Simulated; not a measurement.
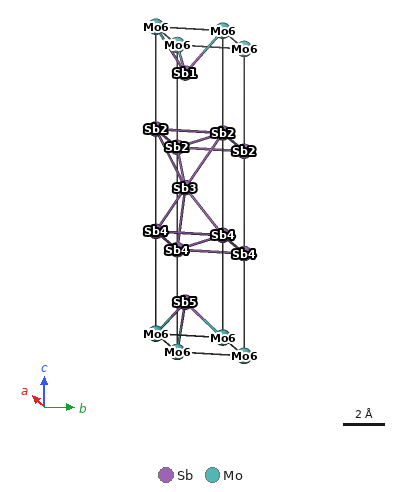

The input geometry (ball-and-stick view of the cell of the calculation, seen at an oblique angle; atoms are numbered from 1 in the order of the input). An atom can appear more than once, as a periodic image.

# Band-structure calculation of Sb₅Mo

System: Sb₅Mo (P-6m2, 6 atoms in the cell).
Method: DFT PBE, scalar-relativistic, plane waves, PAW, no spin polarisation.

The structure was made by a generator, so it may or may not be a known phase. Figures and captions count atoms from 1; the log counts them from 0 in places.

The input
```yaml
crystal:
  lattice:
    - [3.365941568, 0.0, 0.0]
    - [-1.682970784, 2.9149909056, 0.0]
    - [0.0, 0.0, 15.7402877079]
  atoms:
    - { symbol: Sb, position: [0.6666666667, 0.3333333333, 0.8732249704] }
    - { symbol: Sb, position: [0.0, 0.0, 0.6666276516] }
    - { symbol: Sb, position: [0.6666666667, 0.3333333333, 0.5] }
    - { symbol: Sb, position: [0.0, 0.0, 0.3333723484] }
    - { symbol: Sb, position: [0.6666666667, 0.3333333333, 0.1267750296] }
    - { symbol: Mo, position: [0.0, 0.0, 0.0] }
basis:
  ecutwfc: 420
kpoints:
  mp_grid: { grid: [12, 12, 4] }
  band_path:
    path:
      - [[0.0, 0.0, 0.0], [0.5, 0.0, 0.0], [0.33333333, 0.33333333, 0.0], [0.0, 0.0, 0.0], [0.0, 0.0, 0.5], [0.5, 0.0, 0.5], [0.33333333, 0.33333333, 0.5], [0.0, 0.0, 0.5]]
      - [[0.5, 0.0, 0.5], [0.5, 0.0, 0.0]]
      - [[0.33333333, 0.33333333, 0.5], [0.33333333, 0.33333333, 0.0]]
    npoints: 14
hamiltonian:
  xc: pbe
scf:
  occupations: { method: gaussian, width: 0.1 }
  n_extra_bands: 15
output:
  forces: true
  stress: true
  eigenvalues: true
  populations: true
  dos: { projected: true, de: 0.02, nscf_kmesh: { grid: [15, 15, 5] } }
  bader: true
  write_density: true
  write_potential: true
  elf: true
  volumetric_format: npy
```

Run as:
```bash
dft run input.yaml --threads 1 --pin off --max-ram 2560MiB --backend cpu --events-out ev --progress --plain --runs-dir out
```

The program's output
```
scf.n_extra_bands = 15 over 45 filled bands (N_el = 89.0): the run solves 60 bands
Engine: dft, x86_64-unknown-linux-gnu
Pseudopotentials: kind: paw
Pseudopotential: Sb, paw, valence charge 15, recommended cutoff 420 eV (normal), Sb.paw
Pseudopotential: Mo, paw, valence charge 14, recommended cutoff 420 eV (normal), Mo.paw
Functional definition: PBE
  parameter kappa = 0.804
  parameter beta = 0.06672455060314922
  exchange = pbe_x(kappa = kappa, mu = beta*pi^2/3)
  correlation = pbe_c(beta = beta)
Crystal: 6 atoms, lattice volume = 154.439 Å³
Basis set: ecut = 420 eV, 3029 PW (Γ), exchange–correlation on 48×48×216 points (8 copies of the dense FFT grid, shifted against one another)
Bands: 60, of which v1, the nominal top of the filled ones, is band 45 counted from 1 (44 counted from 0)
Symmetry: 12 space group operations
Space group: P-6m2 (ITA 187), of the structure as read, at distance tolerance 5.4e-5 Å
k-points: 57 of 576 (time reversal used)
Non-local potential: Sb, projectors of the file, l = 0: 2, l = 1: 2, l = 2: 2, l = 3: 2
Non-local potential: Mo, projectors of the file, l = 0: 3, l = 1: 2, l = 2: 2, l = 3: 1
PAW form: soft (Blöchl's): semilocal exchange-correlation on the pseudo side does not see the compensation charge
PAW one-centre angular grid: Sb, 590 points (default); XC on 64 Gauss nodes
PAW one-centre angular grid: Mo, 590 points (default); XC on 64 Gauss nodes
Initial density: superposition of atomic densities (neutral atoms: chi_scale 0, normalization atom), corrected by the library's trained network
Initial wavefunctions: pseudopotential atomic-orbital guess
Functional: x = pbe(κ = 0.804, μ = 0.2195149727645171), c = pbe(β = 0.06672455060314922)
SCF iter   1: F=—  HF=-37376.912400 eV  |F-HF|=—  |Δ(HF+E_count)|=         —  Δρ=5.34e-3  dr2=1.61e-1  ethr=1.77e-3  ⟨swp⟩=8.9  Hψ=15339  notcnv=0  defer=92
preconditioner: auto → Kerker (q_TF=auto, 2.489 Å⁻¹)  [metal: Δε(μ)=0.012 eV  Ē_g=8.781 eV  σ=0.100 eV  W_gap=0.07  n_scr=54 (ndim 8)  ℏωp=16.6 eV  f_vac=0.000  D(μ)=3.32/eV (n_scr^D=8)]
SCF iter   2: F=—  HF=-37376.903646 eV  |F-HF|=—  |Δ(HF+E_count)|=   8.75e-3  Δρ=2.68e-3  dr2=8.54e-2  ethr=1.81e-4  ⟨swp⟩=1.0  Hψ=3933  notcnv=0  defer=112
SCF iter   3: F=—  HF=-37376.898394 eV  |F-HF|=—  |Δ(HF+E_count)|=   5.25e-3  Δρ=5.25e-4  dr2=3.77e-3  ethr=9.59e-5  ⟨swp⟩=1.7  Hψ=3026  notcnv=0  defer=112
SCF iter   4: F=—  HF=-37376.898187 eV  |F-HF|=—  |Δ(HF+E_count)|=   2.07e-4  Δρ=1.87e-4  dr2=1.98e-4  ethr=4.23e-6  ⟨swp⟩=1.2  Hψ=2982  notcnv=0  defer=112
SCF iter   5: F=—  HF=-37376.898186 eV  |F-HF|=—  |Δ(HF+E_count)|=   7.50e-7  Δρ=7.44e-5  dr2=1.76e-5  ethr=2.23e-7  ⟨swp⟩=2.0  Hψ=3622  notcnv=0  defer=112
SCF iter   6: F=—  HF=-37376.898201 eV  |F-HF|=—  |Δ(HF+E_count)|=   1.54e-5  Δρ=2.28e-5  dr2=2.93e-6  ethr=1.97e-8  ⟨swp⟩=2.0  Hψ=3787  notcnv=0  defer=114
SCF iter   7: F=—  HF=-37376.898201 eV  |F-HF|=—  |Δ(HF+E_count)|=   1.41e-7  Δρ=7.16e-6  dr2=1.76e-7  ethr=3.29e-9  ⟨swp⟩=2.0  Hψ=3647  notcnv=0  defer=114
SCF iter   8: F=-37376.898201 eV  HF=-37376.898201 eV  |F-HF|=7.53e-9  |Δ(HF+E_count)|=   5.50e-9  Δρ=2.06e-6  dr2=1.45e-8  ethr=1.12e-10  ⟨swp⟩=14.9  Hψ=23006  notcnv=0
SCF 1 converged in 8 iterations: F = -37376.898201 eV  dr2 = 1.45e-8
  greatest PAW one-centre occupation: 0.998 electrons in one spin orbital (limit 2), on the Mo atom at site 5 (counted from 0), in its partial waves of l = 0
```

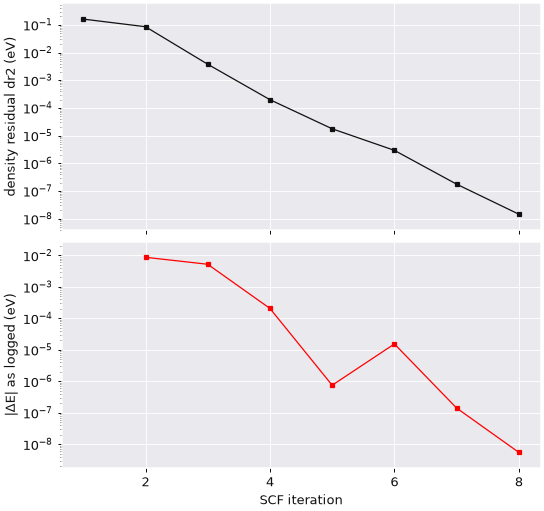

Convergence of the self-consistent field: density residual dr2 and size of the energy change against the SCF iteration. The residual falls at every step.

```
NSCF: frozen V_eff on 129 k-points
NSCF: frozen V_eff on 81 k-points
SCF converged after 8 iterations
Free energy (F): -37376.898201 eV
Harris-Foulkes:  -37376.898201 eV  (|F-HF|=7.53e-9)
Internal energy: -37376.876879 eV  (E = F + TS)
E sigma→0 (E₀):  -37376.887540 eV
Entropy (-TS):   -0.021323 eV (-3.554 meV/atom)
Fermi energy:    11.914246 eV
--- Per-component energies (eV) ---
  E_band       = -858.931907
  E_kinetic    = 1475.058285
  E_local      = -9091.986439  (includes V_loc(G=0)·N_el)
  E_nonlocal   = 1954.048322
  E_hartree    = 4063.722945
  E_xc         = -875.557144
  E_vxc        = -710.048338  (∫ρ·V_xc dr)
  E_paw        = -26076.790057  (= ΣΔE_a)
  E_vpaw       = -2613.446628  (= ΣTr[D̂ρ^β])
  E_aug_tail   = 0.000036  (compensation charges beyond the density's cutoff)
  E_ewald      = -8825.372826
  E_smearing   = -0.021323  (= −TS)
  E_closure    = 0.000000  (closes the sum)
  Σ components = -37376.898201   (vs F -37376.898201, Δ=0.00e0)
--- Forces (eV/Å), atoms counted from 1 ---
  atom   1  Sb    -0.00000000     0.00000000    -0.00011516
  atom   2  Sb     0.00000000    -0.00000000    -0.00001116
  atom   3  Sb    -0.00000000    -0.00000000     0.00000000
  atom   4  Sb     0.00000000     0.00000000     0.00001116
  atom   5  Sb    -0.00000000     0.00000000     0.00011516
  atom   6  Mo     0.00000000    -0.00000000     0.00000000
  max |Σ_I F_I| component: 8.90e-17 eV/Å
--- Stress (GPa, compression-positive) ---
        0.005720       0.000000       0.000000
        0.000000       0.005720       0.000000
        0.000000       0.000000       0.000551
  P = ⅓ Tr σ = 0.0040 GPa (0.040 kbar)
--- Band table (eV; the first three rows and the last of 57) ---
  k-point 0: bands = ["-48.6767", "-22.7343", "-22.7343", "-22.7336", "-17.4084", "-17.3896", "-17.3896", "-17.3642", "-17.3642", "-17.2466", "-17.2466", "-17.2438", "-17.2438", "-17.2294", "-17.2291", "-17.1903", "-17.1903", "-17.1880", "-17.1880", "-16.8310", "-16.8310", "-16.8271", "-16.8271", "-16.7164", "-16.7091", "-16.7080", "-16.7080", "-16.7051", "-16.7051", "-0.8344", "0.3102", "0.3485", "1.2904", "2.3111", "6.9728", "7.0847", "10.1259", "10.5550", "10.9956", "10.9956", "11.9694", "11.9694", "12.2913", "15.6262", "15.6262", "15.6759", "16.4936", "16.4936", "17.0343", "17.0343", "17.2229", "17.2229", "17.4219", "17.4219", "19.2875", "19.8954", "20.3141", "20.8740", "21.3691", "21.3984"]
  k-point 1: bands = ["-48.6767", "-22.7343", "-22.7343", "-22.7336", "-17.4084", "-17.3896", "-17.3896", "-17.3642", "-17.3642", "-17.2466", "-17.2466", "-17.2438", "-17.2438", "-17.2294", "-17.2291", "-17.1903", "-17.1903", "-17.1880", "-17.1880", "-16.8310", "-16.8310", "-16.8271", "-16.8271", "-16.7164", "-16.7091", "-16.7080", "-16.7080", "-16.7051", "-16.7051", "-0.8321", "0.1689", "0.5600", "1.1734", "2.3694", "6.5600", "7.6688", "9.5521", "10.9272", "10.9956", "10.9956", "11.9694", "11.9694", "12.3989", "15.4768", "15.6266", "15.6266", "16.4922", "16.4922", "17.0250", "17.0250", "17.2462", "17.2462", "17.4092", "17.4092", "19.5494", "19.8916", "20.3559", "20.9138", "21.2722", "21.4018"]
  k-point 2: bands = ["-48.6767", "-22.7343", "-22.7343", "-22.7336", "-17.4084", "-17.3896", "-17.3896", "-17.3642", "-17.3642", "-17.2466", "-17.2466", "-17.2438", "-17.2438", "-17.2294", "-17.2291", "-17.1903", "-17.1903", "-17.1880", "-17.1880", "-16.8310", "-16.8310", "-16.8271", "-16.8271", "-16.7164", "-16.7091", "-16.7080", "-16.7080", "-16.7051", "-16.7051", "-0.8297", "0.1119", "0.7440", "1.0049", "2.4226", "6.3876", "8.1408", "9.0409", "10.9956", "10.9956", "11.0993", "11.9694", "11.9694", "12.5269", "15.2774", "15.6269", "15.6269", "16.4909", "16.4909", "17.0170", "17.0170", "17.2719", "17.2719", "17.3926", "17.3926", "19.8224", "19.8687", "20.4649", "20.9631", "21.1591", "21.3946"]
  k-point 56: bands = ["-48.6578", "-22.8721", "-22.8652", "-22.7066", "-17.3903", "-17.3860", "-17.3746", "-17.3546", "-17.3515", "-17.2143", "-17.2130", "-17.2101", "-17.2100", "-17.2099", "-17.2098", "-17.2044", "-17.2015", "-17.1831", "-17.1795", "-16.7948", "-16.7919", "-16.7917", "-16.7867", "-16.7317", "-16.7293", "-16.7195", "-16.7134", "-16.6665", "-16.6636", "3.7809", "4.0121", "4.0186", "4.0304", "4.2908", "7.6226", "7.9017", "7.9090", "8.0103", "8.3508", "8.3570", "9.0818", "9.3422", "9.4500", "9.8885", "10.4533", "10.9799", "11.6736", "11.9553", "13.1943", "13.3753", "13.8190", "14.2067", "15.1154", "16.1247", "16.6322", "17.2463", "18.0396", "18.6685", "20.3151", "20.4512"]
--- Löwdin populations: 6 sites ---
  site symbol       q [e]
     0     Sb     14.8838
     1     Sb     14.9503
     2     Sb     14.8715
     3     Sb     14.9503
     4     Sb     14.8838
     5     Mo     14.1000
  spilling = 0.004049 (of n_electrons = 89.000000)
--- Bader charges: 6 sites ---
  site symbol  charge [e]  shift [e]
     0     Sb     -0.1198     0.0000
     1     Sb      0.0061     0.0000
     2     Sb      0.0527     0.0000
     3     Sb      0.0061     0.0000
     4     Sb     -0.1198     0.0000
     5     Mo      0.1746     0.0000
  estimated error of the sums over rays = 5.8e-4 e
```

File bader_charges.tsv
```
# site	symbol	x_ang	y_ang	z_ang	partial_charge_e	electrons	volume_ang3	relative_density_drop	shared_charge_e	partial_wave_shift_e
# quadrature_error_electrons = 5.8e-4
0	Sb	1.6830	0.9717	13.7448	-0.11980	51.11980	26.65	-	-0.11980	0.00000
1	Sb	0.0000	0.0000	10.4929	0.00614	50.99386	28.77	-	0.00614	0.00000
2	Sb	1.6830	0.9717	7.8701	0.05272	50.94728	25.46	-	0.05272	0.00000
3	Sb	0.0000	0.0000	5.2474	0.00614	50.99386	28.77	-	0.00614	0.00000
4	Sb	1.6830	0.9717	1.9955	-0.11980	51.11980	26.65	-	-0.11980	0.00000
5	Mo	0.0000	0.0000	0.0000	0.17461	41.82539	18.14	-	0.17461	0.00001
```

File populations.tsv
```
# site	symbol	l	j	q
# orbitals = lowdin
# n_electrons = 89.000000
# spilling = 0.004049
0	Sb	0_5S	-	1.738517
0	Sb	1_5P	-	3.148702
0	Sb	2_4D	-	9.996592
1	Sb	0_5S	-	1.903515
1	Sb	1_5P	-	3.048156
1	Sb	2_4D	-	9.998615
2	Sb	0_5S	-	1.893925
2	Sb	1_5P	-	2.978882
2	Sb	2_4D	-	9.998647
3	Sb	0_5S	-	1.903515
3	Sb	1_5P	-	3.048156
3	Sb	2_4D	-	9.998615
4	Sb	0_5S	-	1.738517
4	Sb	1_5P	-	3.148702
4	Sb	2_4D	-	9.996592
5	Mo	0_4S	-	1.966720
5	Mo	0_5S	-	0.553955
5	Mo	1_4P	-	5.990187
5	Mo	2_4D	-	5.589141
```

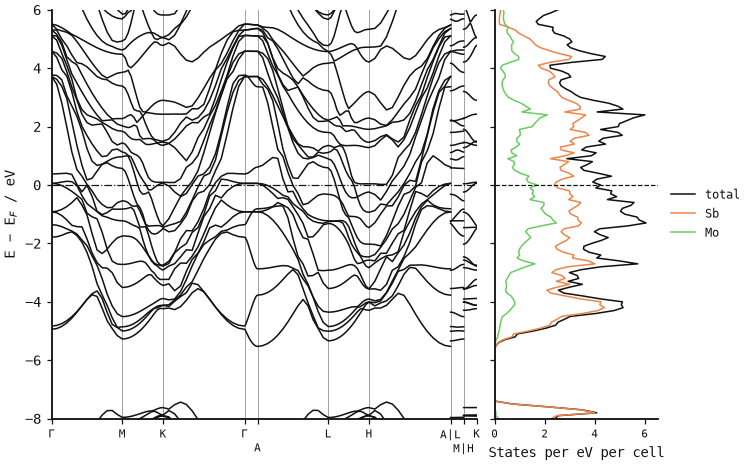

Band structure along Γ–M–K–Γ–A–L–H–A|L–M|H–K and density of states (projected on Löwdin-orthogonalised atomic shells), with energies from the Fermi level. Bands cross the Fermi level: a metal at this level of theory.

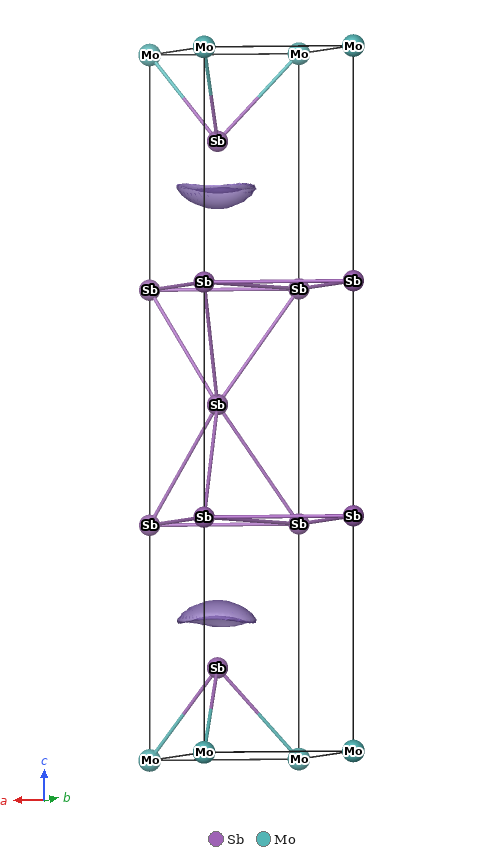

Isosurface of the ELF at 0.6 (purple), seen at an oblique angle. Only the valence region is drawn (cores and ρ < 0.01 e/Å³ removed). Sticks mark near contacts. The outline is the cell set on symmetry axes. Along the contacts the grid gives the following. Sb–Mo (2.79 Å): the ELF is about 0.45 at the midpoint, which marks metallic bonding. In a PAW calculation such maps are meaningful between the atoms, not at the nuclei.

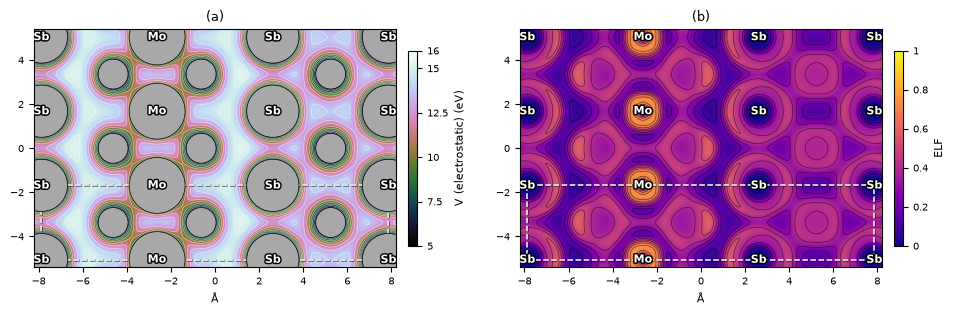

(a) electrostatic potential (local pseudopotential plus Hartree) felt by an electron; (b) ELF on the (11̄0) plane of the conventional cell. Grey discs, where drawn, cover atomic cores. The section cuts through Sb and Mo sites. Sb–Sb (3.37 Å): the ELF is about 0.35 at the midpoint (metallic bonding. The strong features right at Mo lie inside the PAW spheres (semicore, d or f shells) and say nothing about bonding. Outside the cores the potential energy rises away from the atoms and is highest about 2.1 Å from the nearest atoms; outside the discs it spans about 10 eV, and its zero is arbitrary.

Results in brief

```tsv
quantity	value
outcome	converged
space group (tolerance 0.01 Å)	P-6m2 (187)
electrons treated	89
free energy	−37376.8982 eV
Fermi energy	11.914 eV
gap on the k-point mesh	none (metallic)
pressure	0.00 GPa
largest force (length of the vector)	under 0.001 eV/Å
hardware	1 thread of Intel Xeon (Sapphire Rapids), 16 GiB of memory available, shared host
wall time	2.2 min
peak memory	1 GiB
```
